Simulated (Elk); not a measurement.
# Which kernel shows the exciton? All-electron spectra of CdS (Hawleyite), part 2 of 2

Can a cheap TDDFT kernel stand in for the Bethe-Salpeter equation in CdS (Hawleyite)?

Elk 11.2.3 (patched build); PBE with a scissors shift, linear response and BSE, all-electron APW+lo. Known limits of the many-body steps: not at the basis limit; coarse k mesh; bindings not settled in the k mesh.

So far. Step 7 (Bootstrap kernel): ε(0) = 6.03, tallest peak 9.95 at 7.17 eV. Step 8 (Adiabatic LDA kernel): ε(0) = 5.46, tallest peak 10.5 at 7.22 eV.

**10. BSE**

Level of this step: Bethe-Salpeter equation on PBE with a scissors shift, all-electron APW+lo (Elk).

Light makes an electron and a hole together. The Bethe-Salpeter equation adds their screened attraction and their exchange, in a window of bands around the gap.

File elk.in:

```
tasks
  185
  186
  187

xctype
  20

rgkmax
  8.5

gmaxvr
  18.0

lmaxapw
  10

lmaxo
  8

nxlo
  2

lorbcnd
  .true.

autolinengy
  .true.

tshift
  .false.

ngridk
  4 4 4

vkloff
  0.05 0.15 0.25

nempty
  10

swidth
  0.00551

scissor
  0.05678

gmaxrf
  2.5

wplot
  233 100 0
  0.0 0.4295

optcomp
  1 1
  2 2
  3 3

nvbse
  3

ncbse
  3

sppath
  './'

avec
  -0.0000000000 5.5113862425 5.5113862425
  5.5113862425 -0.0000000000 5.5113862425
  5.5113862425 5.5113862425 -0.0000000000

atoms
  2
  'Cd.in'
  1
  0.0000000000 0.0000000000 0.0000000000
  'S.in'
  1
  0.2500000000 0.2500000000 0.2500000000
```

Launch:

```bash
> OMP_NUM_THREADS=8 elk > log
```

Numbers of over 12 decimals in the logs are rounded to 6 here.

Output:

```text
┌─────────────────────────────────┐
│ Elk code version 11.2.3 started │
└─────────────────────────────────┘

Info(readinput): the functional depends on the density's gradient
 muffin-tin radial points multiplied by    2.00000
 (not where nrmtscf is given)

┌────────────────────┐
│ Current task : 185 │
└────────────────────┘
Info(checkmt): changed muffin-tin radius of species 1 (Cd) from   2.6000 to   2.5583
Info(checkmt): changed muffin-tin radius of species 2 (S) from   2.2000 to   2.1647

Info(writehmlbse): setting up BSE Hamiltonian matrix
Info(hmlxbse): 1 of 64 k-points
Info(hmlxbse): 2 of 64 k-points
[... further progress lines ...]

Info(writehmlbse): BSE Hamiltonian matrix written to HMLBSE.OUT

┌────────────────────┐
│ Current task : 186 │
└────────────────────┘
Info(writeevbse): diagonalising the BSE Hamiltonian matrix

Info(writeevbse):
 BSE eigenvectors and eigenvalues written to EVBSE.OUT
 BSE eigenvalues written to EIGVAL_BSE.OUT

┌────────────────────┐
│ Current task : 187 │
└────────────────────┘

Info(dielectric_bse):
 dielectric tensor written to EPSILON_BSE_ij.OUT
 for components
  i = 1, j = 1
  i = 2, j = 2
  i = 3, j = 3

┌──────────────────┐
│ Elk code stopped │
└──────────────────┘
```

It took 21 s on 8 threads of Arm Neoverse V2, shared host; peak memory 0.21 GiB; 2.9 min of CPU time.

ε(0) = 5.95, tallest peak 9.87 at 6.42 eV; lowest state 2.512 eV.

The ε₂, BSE has structure finer than the step of the table below, so its rows give means over 0.5 eV, whole bins alone (the curve runs from 0 to 11.6 eV). Peaks (eV: height): 2.51: 9.1, 4.06: 9.68, 6.42: 9.87, 8.63: 5.37.

Broadening 0.15 eV; scissors 1.54 eV from TB09; shifted mesh; transition window only; mean of xx, yy and zz. Limits: finite bands, cutoff and mesh; coarse k mesh; exciton not shown settled in the k mesh. ε₂, BSE against photon energy; means over each step:

```
photon energy (eV)  ε₂, BSE
               0.5   0.0512
               1.0    0.124
               1.5    0.279
               2.0    0.996
               2.5     6.09
               3.0     2.10
               3.5     1.73
               4.0     8.03
               4.5     7.88
               5.0     4.76
               5.5     3.37
               6.0     5.93
               6.5     8.24
               7.0     5.17
               7.5     3.25
               8.0     4.46
               8.5     5.00
               9.0     3.74
               9.5     1.91
              10.0     1.79
              10.5     1.44
              11.0    0.740
```

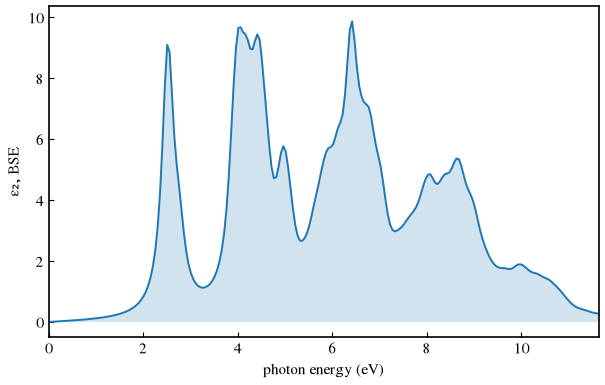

ε₂, BSE against photon energy.

**11. BSE, triplet (no exchange term)**

Changes to elk.in since step 10:

```diff
@@ -65,2 +65,5 @@
 
+hxbse
+  .false.
+
 sppath
```

Launch:

```bash
> OMP_NUM_THREADS=8 elk > log
```

Output:

```text
┌─────────────────────────────────┐
│ Elk code version 11.2.3 started │
└─────────────────────────────────┘

Info(readinput): the functional depends on the density's gradient
 muffin-tin radial points multiplied by    2.00000
 (not where nrmtscf is given)

┌────────────────────┐
│ Current task : 185 │
└────────────────────┘
Info(checkmt): changed muffin-tin radius of species 1 (Cd) from   2.6000 to   2.5583
Info(checkmt): changed muffin-tin radius of species 2 (S) from   2.2000 to   2.1647

Info(writehmlbse): setting up BSE Hamiltonian matrix
Info(hmldbse): 1 of 64 k-points
Info(hmldbse): 8 of 64 k-points
[... further progress lines ...]

Info(writehmlbse): BSE Hamiltonian matrix written to HMLBSE.OUT

┌────────────────────┐
│ Current task : 186 │
└────────────────────┘
Info(writeevbse): diagonalising the BSE Hamiltonian matrix

Info(writeevbse):
 BSE eigenvectors and eigenvalues written to EVBSE.OUT
 BSE eigenvalues written to EIGVAL_BSE.OUT

┌────────────────────┐
│ Current task : 187 │
└────────────────────┘

Info(dielectric_bse):
 dielectric tensor written to EPSILON_BSE_ij.OUT
 for components
  i = 1, j = 1
  i = 2, j = 2
  i = 3, j = 3

┌──────────────────┐
│ Elk code stopped │
└──────────────────┘
```

It took 15 s on 8 threads; peak memory 0.2 GiB.

The lowest triplet lies at 2.489 eV; without spin-orbit coupling triplets are dark, so no spectrum is read.

**12. BSE, no direct term**

Changes to elk.in since step 11:

```diff
@@ -65,3 +65,3 @@
 
-hxbse
+hdbse
   .false.
```

Launch:

```bash
> OMP_NUM_THREADS=8 elk > log
```

Output:

```text
┌─────────────────────────────────┐
│ Elk code version 11.2.3 started │
└─────────────────────────────────┘

Info(readinput): the functional depends on the density's gradient
 muffin-tin radial points multiplied by    2.00000
 (not where nrmtscf is given)

┌────────────────────┐
│ Current task : 185 │
└────────────────────┘
Info(checkmt): changed muffin-tin radius of species 1 (Cd) from   2.6000 to   2.5583
Info(checkmt): changed muffin-tin radius of species 2 (S) from   2.2000 to   2.1647

Info(writehmlbse): setting up BSE Hamiltonian matrix
Info(hmlxbse): 1 of 64 k-points
Info(hmlxbse): 5 of 64 k-points
[... further progress lines ...]

Info(writehmlbse): BSE Hamiltonian matrix written to HMLBSE.OUT

┌────────────────────┐
│ Current task : 186 │
└────────────────────┘
Info(writeevbse): diagonalising the BSE Hamiltonian matrix

Info(writeevbse):
 BSE eigenvectors and eigenvalues written to EVBSE.OUT
 BSE eigenvalues written to EIGVAL_BSE.OUT

┌────────────────────┐
│ Current task : 187 │
└────────────────────┘

Info(dielectric_bse):
 dielectric tensor written to EPSILON_BSE_ij.OUT
 for components
  i = 1, j = 1
  i = 2, j = 2
  i = 3, j = 3

┌──────────────────┐
│ Elk code stopped │
└──────────────────┘
```

Wall time 7 s (8 threads); peak memory 0.21 GiB; 56 s of CPU time.

ε(0) = 4.89, tallest peak 10.8 at 7.27 eV; lowest state 2.990 eV.

**13. BSE, fewer transitions**

Changes to elk.in since step 12:

```diff
@@ -60,9 +60,6 @@
 nvbse
-  3
+  2
 
 ncbse
-  3
-
-hdbse
-  .false.
+  2
```

Launch:

```bash
> OMP_NUM_THREADS=8 elk > log
```

Output:

```text
┌─────────────────────────────────┐
│ Elk code version 11.2.3 started │
└─────────────────────────────────┘

Info(readinput): the functional depends on the density's gradient
 muffin-tin radial points multiplied by    2.00000
 (not where nrmtscf is given)

┌────────────────────┐
│ Current task : 185 │
└────────────────────┘
Info(checkmt): changed muffin-tin radius of species 1 (Cd) from   2.6000 to   2.5583
Info(checkmt): changed muffin-tin radius of species 2 (S) from   2.2000 to   2.1647

Info(writehmlbse): setting up BSE Hamiltonian matrix
Info(hmlxbse): 1 of 64 k-points
Info(hmlxbse): 8 of 64 k-points
[... further progress lines ...]

Info(writehmlbse): BSE Hamiltonian matrix written to HMLBSE.OUT

┌────────────────────┐
│ Current task : 186 │
└────────────────────┘
Info(writeevbse): diagonalising the BSE Hamiltonian matrix

Info(writeevbse):
 BSE eigenvectors and eigenvalues written to EVBSE.OUT
 BSE eigenvalues written to EIGVAL_BSE.OUT

┌────────────────────┐
│ Current task : 187 │
└────────────────────┘

Info(dielectric_bse):
 dielectric tensor written to EPSILON_BSE_ij.OUT
 for components
  i = 1, j = 1
  i = 2, j = 2
  i = 3, j = 3

┌──────────────────┐
│ Elk code stopped │
└──────────────────┘
```

Wall time 15 s (8 threads); peak memory 0.2 GiB.

ε(0) = 5.28, tallest peak 9.55 at 6.42 eV; lowest state 2.514 eV.

**14. BSE, beyond Tamm-Dancoff**

Changes to elk.in since step 13:

```diff
@@ -60,6 +60,9 @@
 nvbse
-  2
+  3
 
 ncbse
-  2
+  3
+
+bsefull
+  .true.
```

Launch:

```bash
> OMP_NUM_THREADS=8 elk > log
```

Output:

```text
┌─────────────────────────────────┐
│ Elk code version 11.2.3 started │
└─────────────────────────────────┘

Info(readinput): the functional depends on the density's gradient
 muffin-tin radial points multiplied by    2.00000
 (not where nrmtscf is given)

┌────────────────────┐
│ Current task : 185 │
└────────────────────┘
Info(checkmt): changed muffin-tin radius of species 1 (Cd) from   2.6000 to   2.5583
Info(checkmt): changed muffin-tin radius of species 2 (S) from   2.2000 to   2.1647

Info(writehmlbse): setting up BSE Hamiltonian matrix
Info(hmlxbse): 1 of 64 k-points
Info(hmlxbse): 5 of 64 k-points
[... further progress lines ...]

Info(writehmlbse): BSE Hamiltonian matrix written to HMLBSE.OUT

┌────────────────────┐
│ Current task : 186 │
└────────────────────┘
Info(writeevbse): diagonalising the BSE Hamiltonian matrix

Info(writeevbse):
 BSE eigenvectors and eigenvalues written to EVBSE.OUT
 BSE eigenvalues written to EIGVAL_BSE.OUT

┌────────────────────┐
│ Current task : 187 │
└────────────────────┘

Info(dielectric_bse):
 dielectric tensor written to EPSILON_BSE_ij.OUT
 for components
  i = 1, j = 1
  i = 2, j = 2
  i = 3, j = 3

┌──────────────────┐
│ Elk code stopped │
└──────────────────┘
```

Wall time 39 s (8 threads); peak memory 0.22 GiB.

ε(0) = 5.96, tallest peak 10.0 at 6.42 eV; lowest state 2.511 eV.

**15. BSE, another G cutoff than the screening file's**

Changes to elk.in since step 14:

```diff
@@ -48,3 +48,3 @@
 gmaxrf
-  2.5
+  3.5
 
@@ -64,5 +64,2 @@
   3
-
-bsefull
-  .true.
```

Launch:

```bash
> OMP_NUM_THREADS=8 elk > log
```

Output:

```text
┌─────────────────────────────────┐
│ Elk code version 11.2.3 started │
└─────────────────────────────────┘

Info(readinput): the functional depends on the density's gradient
 muffin-tin radial points multiplied by    2.00000
 (not where nrmtscf is given)

┌────────────────────┐
│ Current task : 185 │
└────────────────────┘
Info(checkmt): changed muffin-tin radius of species 1 (Cd) from   2.6000 to   2.5583
Info(checkmt): changed muffin-tin radius of species 2 (S) from   2.2000 to   2.1647

Info(writehmlbse): setting up BSE Hamiltonian matrix
Info(hmlxbse): 1 of 64 k-points
Info(hmlxbse): 2 of 64 k-points
[... further progress lines ...]

Error(getcfgq): the file is not of this copy's label : EPSINV.OUT
 make it anew with this program

Program received signal SIGSEGV: Segmentation fault - invalid memory reference.

Backtrace for this error:

Program received signal SIGSEGV: Segmentation fault - invalid memory reference.

Program received signal SIGSEGV: Segmentation fault - invalid memory reference.

Backtrace for this error:
```

Wall time 6.3 s (8 threads); peak memory 0.21 GiB.

The run stopped with an error after 6.3 s.

The program's words: Error(getcfgq): the file is not of this copy's label : EPSINV.OUT make it anew with this program Program received signal SIGSEGV: Segmentation fault - invalid memory reference.

The fault put into this input: another G cutoff than the screening file's.

**16. The spectra together**

All on the shifted 4×4×4 mesh, broadened by 0.15 eV. Times are wall times on 8 threads of Arm Neoverse V2, shared host, good to a factor of about two. BSE times leave out the screening step.

```
                          level  ε(0)  tallest peak (eV)  height  lowest state (eV)  binding (eV)   time
          independent particles  5.76               7.22    12.8                  -             -  1.4 s
          RPA with local fields  5.33               7.22    9.95                  -             -  2.7 s
               bootstrap kernel  6.03               7.17    9.95                  -             -  2.6 s
           adiabatic LDA kernel  5.46               7.22    10.5                  -             -  4.2 s
                            BSE  5.95               6.42    9.87              2.512         0.465   21 s
BSE, triplet (no exchange term)     -                  -       -              2.489         0.488   15 s
            BSE, no direct term  4.89               7.27    10.8              2.990        -0.013    7 s
         BSE, fewer transitions  5.28               6.42    9.55              2.514         0.463   15 s
       BSE, beyond Tamm-Dancoff  5.96               6.42    10.0              2.511         0.466   39 s
```

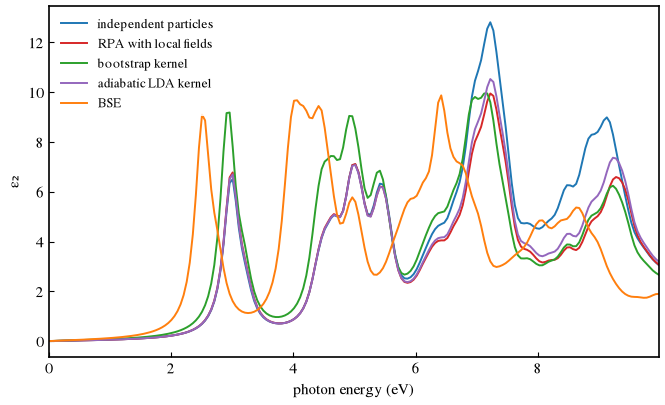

ε₂ at each level.

**17. Results**

| Property | Result |
| --- | --- |
| PBE gap | 1.14 eV |
| TB09 gap | 2.69 eV (loop not fully converged; the shift rests on it) |
| lowest exciton, BSE | 2.51 eV (not settled in the k mesh) |
| kernel nearest to BSE | bootstrap kernel |

Judged by the weight under ε₂ up to 1 eV above the direct gap, bootstrap kernel comes nearest to BSE (72 % of it); the others hold 52 % (RPA with local fields), 51 % (adiabatic LDA kernel) and 50 % (independent particles). BSE puts the lowest exciton at 2.51 eV, 0.47 eV under the least direct gap on this mesh; one mesh cell's Coulomb term is 0.52 eV, so the binding is not shown settled. Local fields lower ε(0) from 5.76 to 5.33. BSE gives 5.95 from its narrow window of bands, against 4.89 without the direct term. No kernel puts its tallest peak under the direct gap; smaller peaks under it are not judged by this test. The variant «triplet (no exchange term)» moves the lowest state by −0.023 eV. The variant «no direct term» moves the lowest state by +0.479 eV. The variant «fewer transitions» moves the lowest state by +0.003 eV. The variant «beyond Tamm-Dancoff» moves the lowest state by under 1 meV. The mesh is coarse, so peak shapes are jagged and only trends between levels carry over. The shifted mesh breaks the symmetry, so axes that should agree can differ.

[Paths, hosts, dates, memory and timing lines, banners, echoed tables and standing remarks are left out of the program output.]

[Logs are printed without paths, hosts, clocks, repeated set-up lines and the standing remarks that a program may print on its own settings, such as how far it seeks lower states.]

[Runs of the session that timed out or met a known fault of the program may be left out.]

[Hosts, paths, dates, database ids (printed as entryN), source tags and the programs' standing remarks are cut or masked in the printed files.]
